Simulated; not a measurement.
# Ca3GeO (Pm-3m): a soft mode frozen in, part 2 of 2

Wanted: the energy along a soft mode of Ca3GeO (Pm-3m) and the structure at the end.

DFT PBEsol, scalar-relativistic, plane waves, PAW; PAW set soft_1.

So far, highest frequency on the path or at a solved wavevector (cm⁻¹): step 2 (the dispersion) 423. Also lowest frequency on the path (cm⁻¹): step 2 -40.3.

### Step 3. The mode frozen in, largest atomic shift 0 Å

The mode followed lies at q = (0, -0.5, -0.5) with frequency 29.4i cm⁻¹, one of the unstable modes though not the softest. At small amplitude the distorted cell has space group no. 127 by a symmetry search on the positions. The undistorted cell that holds it gives the zero of energy on the same k mesh.

System of this step: Ca3GeO. The structure is cubic, space group Pm-3m (No. 221). Conventional cell: a = 4.670 Å, b = 4.670 Å, c = 4.670 Å, α = 90.00°, β = 90.00°, γ = 90.00°. Ca has 2 O at 2.33 Å nearest. Nearest to Ca lie 2 O at 2.33 Å. Nearest to Ge lie 12 Ca at 3.30 Å. Nearest to O lie 6 Ca at 2.33 Å. Farther neighbours and most contacts between anions are not listed.

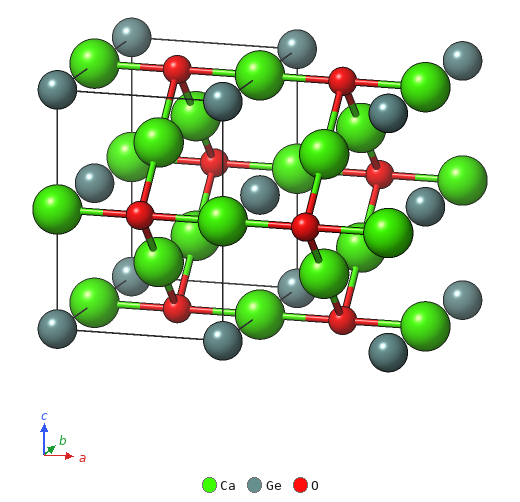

The cell of this step (calcium green, germanium teal, oxygen red). 2×1×1 cells are drawn. Some periodic images of atoms are drawn too.

File input.yaml:

```yaml
crystal:
  lattice:
    - [-4.6696542731, 0.0, 0.0]
    - [0.0, -4.6696542731, -4.6696542731]
    - [0.0, -4.6696542731, 4.6696542731]
  atoms:
    - { symbol: Ca, position: [0.5, 0.25, 0.25] }
    - { symbol: Ca, position: [0.5, 0.75, 0.75] }
    - { symbol: Ca, position: [0.0, 0.0, 0.5] }
    - { symbol: Ca, position: [0.0, 0.5, 0.0] }
    - { symbol: Ca, position: [0.5, 0.25, 0.75] }
    - { symbol: Ca, position: [0.5, 0.75, 0.25] }
    - { symbol: Ge, position: [0.0, 0.5, 0.5] }
    - { symbol: Ge, position: [0.0, 0.0, 0.0] }
    - { symbol: O, position: [0.5, 0.0, 0.5] }
    - { symbol: O, position: [0.5, 0.5, 0.0] }
kpoints:
  mp_grid: { grid: [8, 6, 6] }
hamiltonian:
  xc: pbesol
  pseudopotentials: { kind: paw, paw: { folder: soft_1 }, xc_functional: pbe }
scf:
  occupations: { method: methfessel_paxton, width: 0.2 }
output:
  forces: true
  stress: true
  eigenvalues: true
```

Launch:

```
$ dft run input.yaml --threads 4 --pin off --max-ram 10240MiB --backend cpu --events-out ev --progress --plain --runs-dir out
```

Numbers of over 12 decimals in the logs are rounded to 6 here.

What it wrote:

```text
[...]
Crystal: 10 atoms, lattice volume = 203.650 Å³
Basis set: ecut = 420 eV, 3935 PW (Γ), exchange–correlation on 64×90×90 points (8 copies of the dense FFT grid, shifted against one another)
Bands: 60, of which v1, the nominal top of the filled ones, is band 50 counted from 1 (49 counted from 0)
Symmetry: 32 space group operations
[...]
k-points: 50 of 288
[...]
k-point 0: bands = [... 46 lower, 8.3096, 9.3443, 9.3462, 9.4460, 9.4468, 9.4468, 10.0266, 10.0274, ... 6 higher]
  k-point 1: bands = [... 46 lower, 8.3325, 8.6545, 8.7164, 9.1608, 9.5828, 10.1007, 10.1616, 10.2989, ... 6 higher]
  k-point 2: bands = [... 46 lower, 7.8191, 8.1541, 8.4093, 8.8105, 9.8756, 10.3121, 10.7164, 10.8286, ... 6 higher]
  k-point 49: bands = [... 46 lower, 7.1502, 7.1502, 8.3107, 8.3107, 11.2488, 11.2488, 11.5016, 11.5016, ... 6 higher]
[key lines of the parts left out:]
SCF converged after 9 iterations
Free energy (F): -20402.323034 eV
Fermi energy:    9.399764 eV
P = ⅓ Tr σ = 0.0017 GPa (0.017 kbar)
```

It took 7.5 s on 4 threads of Intel Xeon Platinum 8488C (Sapphire Rapids), shared host; peak memory 0.84 GiB; 29 s of CPU time.

Numbers from this step:

```
pressure                         : 0.001733 GPa
energy from the undistorted cell : 0 meV/atom
```

The run ends at a pressure of 0.00 GPa.

### Step 4. The mode frozen in, largest atomic shift 0.14 Å

The atoms are moved along the unstable eigenvector, the largest shift by 0.14 Å, with the cell fixed.

input.yaml, the sections that differ from step 3:

```yaml
crystal:
  lattice:
    - [-4.6696542731, 0.0, 0.0]
    - [0.0, -4.6696542731, -4.6696542731]
    - [0.0, -4.6696542731, 4.6696542731]
  atoms:
    - { symbol: Ca, position: [0.5, 0.2649904031, 0.2649904031] }
    - { symbol: Ca, position: [0.5, 0.7350095969, 0.7350095969] }
    - { symbol: Ca, position: [0.0, 0.0, 0.5] }
    - { symbol: Ca, position: [0.0, 0.5, 0.0] }
    - { symbol: Ca, position: [0.5, 0.2350095969, 0.7649904031] }
    - { symbol: Ca, position: [0.5, 0.7649904031, 0.2350095969] }
    - { symbol: Ge, position: [0.0, 0.5, 0.5] }
    - { symbol: Ge, position: [0.0, 0.0, 0.0] }
    - { symbol: O, position: [0.5, 0.0, 0.5] }
    - { symbol: O, position: [0.5, 0.5, 0.0] }
# kpoints, hamiltonian, scf, output: as in step 3
```

What it wrote:

```text
[...]
Crystal: 10 atoms, lattice volume = 203.650 Å³
Basis set: ecut = 420 eV, 3935 PW (Γ), exchange–correlation on 64×90×90 points (8 copies of the dense FFT grid, shifted against one another)
Bands: 60, of which v1, the nominal top of the filled ones, is band 50 counted from 1 (49 counted from 0)
Symmetry: 16 space group operations
[...]
k-points: 50 of 288
[...]
k-point 0: bands = [... 46 lower, 8.2983, 9.3529, 9.3534, 9.4028, 9.4028, 9.4154, 10.0321, 10.0321, ... 6 higher]
  k-point 1: bands = [... 46 lower, 8.3212, 8.6418, 8.7031, 9.1416, 9.5797, 10.1055, 10.1248, 10.3439, ... 6 higher]
  k-point 2: bands = [... 46 lower, 7.8113, 8.1425, 8.3979, 8.7967, 9.8709, 10.3169, 10.6595, 10.7499, ... 6 higher]
  k-point 49: bands = [... 46 lower, 7.1537, 7.1537, 8.3220, 8.3220, 10.9986, 10.9986, 11.5101, 11.5101, ... 6 higher]
[key lines of the parts left out:]
SCF converged after 10 iterations
Free energy (F): -20402.326184 eV
Fermi energy:    9.388141 eV
P = ⅓ Tr σ = 0.0492 GPa (0.492 kbar)
```

Wall time 8 s (4 threads); peak memory 0.86 GiB; 31 s of CPU time.

Numbers from this step:

| Item | Value |
| --- | --- |
| pressure | 0.04921 GPa |
| energy from the undistorted cell | -0.314 meV/atom |

The energy, extrapolated to zero smearing, is -0.31 meV/atom against the undistorted cell.

The run ends at a pressure of 0.05 GPa, with forces up to 0.0052 eV/Å.

### Step 5. Energy along the mode, all amplitudes (two of the runs are shown above)

An imaginary frequency means negative curvature, so the energy should fall and then rise again as anharmonic terms take over.

Numbers from this step:

| Property | Result |
| --- | --- |
| depth at the lowest point sampled | 0.314 meV/atom |
| largest atomic shift at that point | 0.14 Å |

Table of energy from the parent by largest atomic shift:

| largest atomic shift (Å) | energy from the parent (meV/atom) |
| --- | --- |
| 0.000 | 0 |
| 0.040 | -0.038 |
| 0.080 | -0.139 |
| 0.140 | -0.314 |
| 0.220 | -0.168 |
| 0.320 | 2.03 |
| 0.450 | 12.7 |

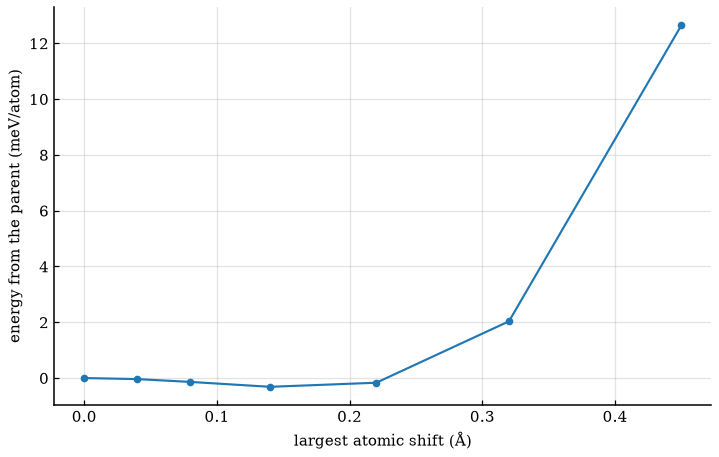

Energy from the parent against largest atomic shift.

Displacement at unit largest shift by atom:

| atom | x (Å) | y (Å) | z (Å) | size |
| --- | --- | --- | --- | --- |
| Ca1 | 0.00 | -1.00 | 0.00 | 1.00 |
| Ca2 | 0.00 | 1.00 | 0.00 | 1.00 |
| Ca3 | 0.00 | 0.00 | 0.00 | 0.00 |
| Ca4 | 0.00 | 0.00 | 0.00 | 0.00 |
| Ca5 | 0.00 | 0.00 | 1.00 | 1.00 |
| Ca6 | 0.00 | 0.00 | -1.00 | 1.00 |
| Ge7 | 0.00 | 0.00 | 0.00 | 0.00 |
| Ge8 | 0.00 | 0.00 | 0.00 | 0.00 |
| O9 | 0.00 | 0.00 | 0.00 | 0.00 |
| O10 | 0.00 | 0.00 | 0.00 | 0.00 |

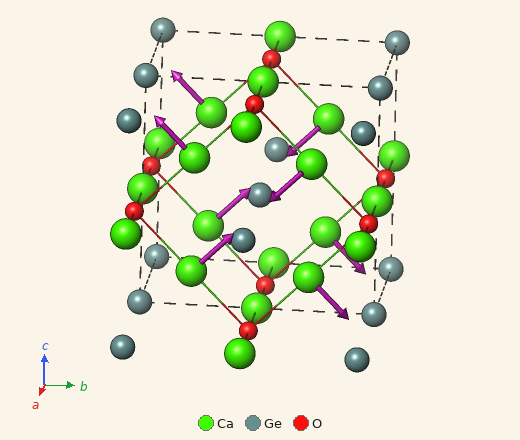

Displacement at unit largest shift as arrows, the longest 1 Å. 2×1×1 cells are drawn. Some periodic images of atoms are drawn too.

The lowest of the steps tried is at 0.14 Å, 0.314 meV/atom below the parent; the bottom of the well need not coincide with a step.

### Step 6. Relaxing from the distorted cell

Starting from the lowest point found, all atoms and the cell are let go, so that strain and other modes of the same symmetry can join in.

Changes to input.yaml since step 4:

```diff
@@ -27 +27,6 @@
   eigenvalues: true
+relax:
+  adjacent_minimum: "off"
+  f_tol: 0.002
+  max_steps: 120
+  cell: { stress_tol: 0.03 }
```

What it wrote:

```text
[...]
Crystal: 10 atoms, lattice volume = 203.650 Å³
Basis set: ecut = 420 eV, 3935 PW (Γ), exchange–correlation on 64×90×90 points (8 copies of the dense FFT grid, shifted against one another)
Bands: 60, of which v1, the nominal top of the filled ones, is band 50 counted from 1 (49 counted from 0)
Symmetry: 16 space group operations
[...]
k-points: 50 of 288
[...]
SCF iter   1: F=—  HF=-20407.408620 eV  |F-HF|=—  |Δ(HF+E_count)|=         —  Δρ=1.11e-1  dr2=2.63e1  ethr=3.10e-3  ⟨swp⟩=10.8  Hψ=13495  notcnv=0
[...]
SCF iter  10: F=-20402.326184 eV  HF=-20402.326184 eV  |F-HF|=1.04e-8  |Δ(HF+E_count)|=   2.57e-7  S|Δr|=    0.00e0  Δρ=3.87e-6  dr2=2.98e-8  ethr=1.00e-10  ⟨swp⟩=12.4  Hψ=14347  notcnv=0
SCF 1 converged in 10 iterations: F = -20402.326184 eV  dr2 = 2.98e-8
[...]
relax step   1: F+E_penalty+E_count = -20402.32618372 eV  Δ(F+E_penalty+E_count) = +0.000e0 eV  max|allowed force component| = 5.209e-3 eV/Å  Δτ_max = 0.0000 Å  P = +0.049 GPa  Ω = 203.650 Å³  (10 SCF iters, dr2 threshold 1.00e-7 eV, accepted)
Crystal: 10 atoms, lattice volume = 203.838 Å³
[...]
SCF iter   5: F=-20402.326306 eV  HF=-20402.326306 eV  |F-HF|=2.49e-8  |Δ(HF+E_count)|=   6.25e-8  S|Δr|=    0.00e0  Δρ=3.42e-6  dr2=4.60e-8  ethr=7.01e-11  ⟨swp⟩=4.0  Hψ=8922  notcnv=0
SCF 2 converged in 5 iterations: F = -20402.326306 eV  dr2 = 4.60e-8
relax step   2: F+E_penalty+E_count = -20402.32630624 eV  Δ(F+E_penalty+E_count) = -1.225e-4 eV  max|allowed force component| = 5.885e-3 eV/Å  Δτ_max = 0.0026 Å  P = -0.009 GPa  Ω = 203.838 Å³  energy of the carried Pulay correction = -8.394e-5 eV  (5 SCF iters, dr2 threshold 7.01e-8 eV, accepted)
Crystal: 10 atoms, lattice volume = 203.802 Å³
[...]
SCF iter   8: F=-20402.326474 eV  HF=-20402.326474 eV  |F-HF|=1.46e-10  |Δ(HF+E_count)|=  8.51e-10  S|Δr|=    0.00e0  Δρ=3.24e-7  dr2=3.57e-10  ethr=2.16e-12  ⟨swp⟩=4.0  Hψ=8203  notcnv=0
SCF 3 converged in 8 iterations: F = -20402.326474 eV  dr2 = 3.57e-10
relax step   3: F+E_penalty+E_count = -20402.32647416 eV  Δ(F+E_penalty+E_count) = -1.679e-4 eV  max|allowed force component| = 5.198e-3 eV/Å  Δτ_max = 0.0073 Å  P = +0.007 GPa  Ω = 203.802 Å³  energy of the carried Pulay correction = -6.809e-5 eV  (8 SCF iters, dr2 threshold 2.16e-9 eV, accepted)
[...]
relax step   4: F+E_penalty+E_count = -20402.32666673 eV  Δ(F+E_penalty+E_count) = -1.926e-4 eV  max|allowed force component| = 2.570e-3 eV/Å  Δτ_max = 0.0343 Å  P = +0.003 GPa  Ω = 203.907 Å³  energy of the carried Pulay correction = -1.148e-4 eV  (9 SCF iters, dr2 threshold 1.69e-9 eV, accepted)
[...]
relax step   5: F+E_penalty+E_count = -20402.32671518 eV  Δ(F+E_penalty+E_count) = -4.845e-5 eV  max|allowed force component| = 4.856e-4 eV/Å  Δτ_max = 0.0069 Å  P = -0.000 GPa  Ω = 203.895 Å³  energy of the carried Pulay correction = -1.095e-4 eV  (9 SCF iters, dr2 threshold 4.13e-10 eV, accepted)
[...]
SCF iter   6: F=-20402.326850 eV  HF=-20402.326850 eV  |F-HF|=3.64e-12  |Δ(HF+E_count)|=  2.18e-11  S|Δr|=    0.00e0  Δρ=8.32e-8  dr2=5.21e-12  ethr=1.00e-12  ⟨swp⟩=4.0  Hψ=8372  notcnv=0
SCF 6 converged in 6 iterations: F = -20402.326850 eV  dr2 = 5.21e-12
relax step   6: F+E_penalty+E_count = -20402.32685044 eV  Δ(F+E_penalty+E_count) = -1.353e-4 eV  max|allowed force component| = 4.850e-4 eV/Å  Δτ_max = 0.0000 Å  P = +0.001 GPa  Ω = 203.895 Å³  stress off target by 3.23e-3 GPa  SCF on the basis re-selected at this cell (its energy is not comparable with the rows above)  (6 SCF iters)
basis re-selected at this cell: Δ(F+E_penalty+E_count) = -1.353e-4 eV, ΔP = +0.001 GPa vs the last step (what re-selecting the basis moved, of the pressure what is left beyond the Pulay correction that the steps carried, after the strain that the cell walked since its last selection, with what the two solves' SCF thresholds leave and, on support functions, any second-order correction that the steps lacked; it is no m [...]
SCF converged after 6 iterations
[...]
Free energy (F): -20402.326850 eV
[...]
Internal energy: -20402.327415 eV  (E = F + TS)
E sigma→0 (E₀):  -20402.326992 eV
Entropy (-TS):   0.000565 eV (0.056 meV/atom)
Fermi energy:    9.367784 eV
[...]
--- Forces (eV/Å), atoms counted from 1 ---
  atom   1  Ca     0.00000000     0.00048496     0.00000000
  atom   2  Ca    -0.00000000    -0.00048496    -0.00000000
  atom   3  Ca     0.00000000     0.00000000     0.00000000
  atom   4  Ca    -0.00000000     0.00000000     0.00000000
  atom   5  Ca    -0.00000000     0.00000000    -0.00048496
  atom   6  Ca     0.00000000    -0.00000000     0.00048496
  atom   7  Ge     0.00000000     0.00000000    -0.00000000
  atom   8  Ge     0.00000000     0.00000000     0.00000000
  atom   9  O     -0.00000000    -0.00000000     0.00000000
  atom  10  O      0.00000000    -0.00000000     0.00000000
  max |Σ_I F_I| component: 4.34e-19 eV/Å
--- Stress (GPa, compression-positive) ---
        0.003227       0.000000      -0.000000
       -0.000000       0.000001      -0.000000
       -0.000000      -0.000000       0.000001
  P = ⅓ Tr σ = 0.0011 GPa (0.011 kbar)
--- Band table (eV; the first three rows and the last of 50) ---
  k-point 0: bands = [... 46 lower, 8.2704, 9.3401, 9.3504, 9.3701, 9.3704, 9.3704, 10.0207, 10.0207, ... 6 higher]
  k-point 1: bands = [... 46 lower, 8.2930, 8.6268, 8.6873, 9.1052, 9.5571, 10.0939, 10.0994, 10.3603, ... 6 higher]
  k-point 2: bands = [... 46 lower, 7.7988, 8.1274, 8.3688, 8.7643, 9.8483, 10.3049, 10.5995, 10.7562, ... 6 higher]
  k-point 49: bands = [... 46 lower, 7.1428, 7.1428, 8.3224, 8.3224, 10.8920, 10.8920, 11.5051, 11.5051, ... 6 higher]
--- Relaxed structure (5 steps of the walk, 5 accepted, 1 SCFs on fresh bases) ---
  F+E_penalty+E_count = -20402.32685044 eV   max|allowed force component| = 4.850e-4 eV/Å   (the final SCF, on the basis selected at the relaxed cell)
  cell:  # Å, volume = 203.8953 Å³
    - [-4.679572, 0, 0]
    - [0, -4.667513, -4.667513]
    - [0, -4.667513, 4.667513]
  atoms:
    - { symbol: Ca, position: [0.5, 0.268990, 0.268990] }
    - { symbol: Ca, position: [0.5, 0.731010, 0.731010] }
    - { symbol: Ca, position: [0, 0.0, 0.5] }
    - { symbol: Ca, position: [0, 0.5, 0.0] }
    - { symbol: Ca, position: [0.5, 0.231010, 0.768990] }
    - { symbol: Ca, position: [0.5, 0.768990, 0.231010] }
    - { symbol: Ge, position: [0, 0.5, 0.5] }
    - { symbol: Ge, position: [0, 0, 0] }
    - { symbol: O, position: [0.5, 0.0, 0.5] }
    - { symbol: O, position: [0.5, 0.5, 0.0] }
```

Elapsed: 47 s, on 4 threads; peak memory 0.89 GiB; 3 min of CPU time.

Step by step:

| step | energy less that of the first step (eV) | largest force component (eV/Å) | pressure (GPa) | volume (Å³) |
| --- | --- | --- | --- | --- |
| 1 | 0.0000 | 0.0052 | 0.05 | 203.65 |
| 2 | -0.0001 | 0.0059 | -0.01 | 203.84 |
| 3 | -0.0003 | 0.0052 | 0.01 | 203.80 |
| 4 | -0.0005 | 0.0026 | 0.00 | 203.91 |
| 5 | -0.0005 | 0.0005 | 0.00 | 203.90 |
| 6* | -0.0007 | 0.0005 | 0.00 | 203.90 |

Relaxation steps marked * repeat the geometry before them on a plane-wave basis chosen anew for their cell, so energy and pressure can jump there.

Forces are held to the 16 operations that the run works with; a distortion that breaks them can't arise in this run.

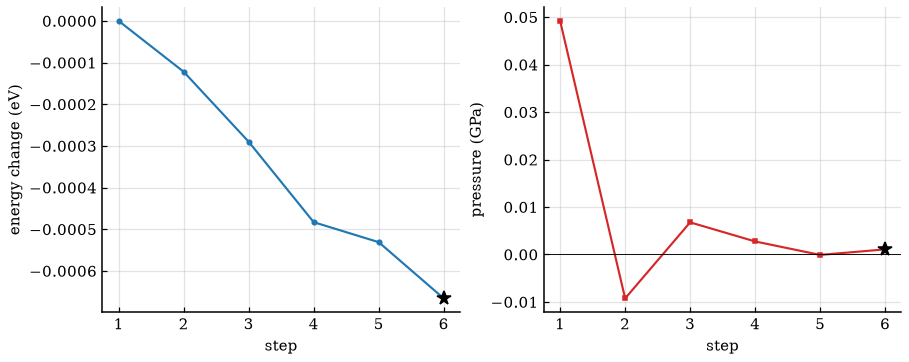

Energy and pressure along the relaxation. Stars mark steps on a basis chosen anew.

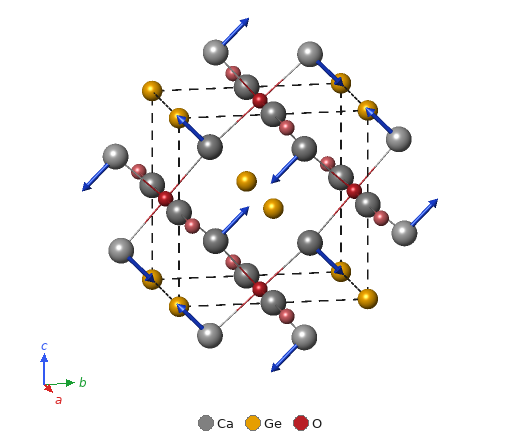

Displacements in the relaxation, exaggerated, measured against the changing cell; the longest in the cell stands for 0.04 Å. Some periodic images of atoms are drawn too.

| cell as run | before | after | change |
| --- | --- | --- | --- |
| a (Å) | 4.670 | 4.680 | +0.2 % |
| b (Å) | 6.604 | 6.601 | -0.0 % |
| c (Å) | 6.604 | 6.601 | -0.0 % |
| volume (Å³/atom) | 20.36 | 20.39 | +0.1 % |

The atoms that moved most (Å, as changes of fractional coordinates times the final cell):

| atom | dx | dy | dz | length |
| --- | --- | --- | --- | --- |
| Ca6 | 0.000 | 0.000 | -0.037 | 0.037 |
| Ca5 | 0.000 | 0.000 | 0.037 | 0.037 |
| Ca1 | 0.000 | -0.037 | 0.000 | 0.037 |
| Ca2 | 0.000 | 0.037 | 0.000 | 0.037 |

This step gave:

```yaml
pressure: 0.001076 GPa
volume_per_atom: 20.39 Å³
```

The distorted start has space group P4/mbm; the relaxation ends in P4/mbm.

### Step 7. The new phase in its own primitive cell

The relaxed structure is symmetrised, reduced to its primitive cell and relaxed tightly, as its phonons need.

input.yaml, the sections that differ from step 6:

```yaml
crystal:
  lattice:
    - [6.6008605708, 0.0, 0.0]
    - [0.0, 6.6008605708, 0.0]
    - [0.0, 0.0, 4.6795719254]
  atoms:
    - { symbol: Ca, position: [0.2689902129, 0.7689902129, 0.5] }
    - { symbol: Ca, position: [0.7310097871, 0.2310097871, 0.5] }
    - { symbol: Ca, position: [0.0, 0.0, 0.0] }
    - { symbol: Ca, position: [0.5, 0.5, 0.0] }
    - { symbol: Ca, position: [0.2310097871, 0.2689902129, 0.5] }
    - { symbol: Ca, position: [0.7689902129, 0.7310097871, 0.5] }
    - { symbol: Ge, position: [0.5, 0.0, 0.0] }
    - { symbol: Ge, position: [0.0, 0.5, 0.0] }
    - { symbol: O, position: [0.0, 0.0, 0.5] }
    - { symbol: O, position: [0.5, 0.5, 0.5] }
kpoints:
  mp_grid: { grid: [6, 6, 8] }
relax:
  adjacent_minimum: "off"
  f_tol: 0.001
  max_steps: 60
  cell: { stress_tol: 0.01 }
# hamiltonian, scf, output: as in step 6
```

What it wrote:

```text
[...]
Crystal: 10 atoms, lattice volume = 203.895 Å³
Basis set: ecut = 420 eV, 3959 PW (Γ), exchange–correlation on 90×90×64 points (8 copies of the dense FFT grid, shifted against one another)
Bands: 60, of which v1, the nominal top of the filled ones, is band 50 counted from 1 (49 counted from 0)
Symmetry: 16 space group operations
[...]
k-points: 50 of 288
[...]
- { symbol: Ca, position: [0.7310097871, 0.2310097871, 0.5] }
    - { symbol: Ca, position: [0.0, 0.0, 0.0] }
    - { symbol: Ca, position: [0.5, 0.5, 0.0] }
    - { symbol: Ca, position: [0.2310097871, 0.2689902129, 0.5] }
    - { symbol: Ca, position: [0.7689902129, 0.7310097871, 0.5] }
    - { symbol: Ge, position: [0.5, 0.0, 0.0] }
    - { symbol: Ge, position: [0.0, 0.5, 0.0] }
    - { symbol: O, position: [0.0, 0.0, 0.5] }
    - { symbol: O, position: [0.5, 0.5, 0.5] }
[key lines of the parts left out:]
SCF converged after 8 iterations
Free energy (F): -20402.326850 eV
Fermi energy:    9.367784 eV
P = ⅓ Tr σ = 0.0011 GPa (0.011 kbar)
```

Run time: 16 s. Hardware: 4 threads; peak memory 0.9 GiB.

Little changed from the start: no atom moved by 0.005 Å and no cell edge by 0.1 %.

Numbers from this step:

```
pressure : 0.001078 GPa
```

The largest force component left is 0.34 meV/Å and the pressure is 0.001 GPa, within the tolerances set. The cell now holds 20.39 Å³/atom.

### Step 8. The phases reached

The phases reached along the modes that were followed are set side by side.

Energies are those of the first relaxation, on the mesh of the frozen mode; space group, volume and gap are those of the last relaxation. Phases, by row:

| mode frozen in | space group | energy from parent (meV/atom) | volume (Å³/atom) | gap on mesh (eV) | lowest zone-centre optical mode (cm⁻¹) | largest shift (Å) |
| --- | --- | --- | --- | --- | --- | --- |
| parent | Pm-3m | 0 | 20.36 | 0 | – | – |
| q = (-0.5, -0.5, -0.5), 40i cm⁻¹ | I4/mcm | -1.32 | 20.39 | 0.037 | -11.1 | 0.238 |
| q = (-0.5, -0.5, -0.5), 40i cm⁻¹ | R-3c | -1.42 | 20.39 | 0.038 | – | 0.202 |
| q = (-0.5, -0.5, -0.5), 40i cm⁻¹ | Imma | -1.41 | 20.39 | 0.029 | – | 0.245 |
| q = (0, -0.5, -0.5), 29i cm⁻¹ | P4/mbm | -0.38 | 20.39 | 0 | – | 0.177 |

### Step 9. Results

* unstable mode of the parent: q = (0, -0.5, -0.5), 29i cm⁻¹
* depth at the lowest point sampled: 0.314 meV/atom
* largest atomic shift at that point: 0.14 Å
* space group reached (within 0.01 Å): P4/mbm
* energy gained over the parent (first relaxation, on the mesh of the frozen mode): 0.380 meV/atom
* volume per atom, phase reached: 20.4 Å³

In words: Along this mode the structure falls into P4/mbm, 0.380 meV/atom below the parent. At the parent's cell the well is 0.314 meV/atom deep on the steps tried, with its lowest point at a shift of 0.14 Å. Relaxing atoms and cell changes the gain by +0.07 meV/atom against the lowest step (energies at zero smearing). The modes of the phase reached were not computed on this path. How so shallow a well moves with the k mesh was not tested. Of the 4 patterns followed to their end from this parent, this one ends 1.04 meV/atom above the lowest, R-3c. Another end point lies within 1 meV/atom; how such a difference moves with mesh and cutoff was not tested. Each path keeps the symmetry of its pattern, so a lower phase may lie along a pattern not tried. With no gap, or one that is small against the smearing, the frequencies hang on the k mesh and the smearing, most of all near Kohn anomalies. The PAW files were made for PBE and serve the other functionals too.

[Logs are printed without paths, hosts, clocks, repeated set-up lines and the standing remarks that a program may print on its own settings, such as how far it seeks lower states.]

[Hosts, paths, dates, database ids (printed as entryN), source tags and the programs' standing remarks are cut or masked in the printed files.]
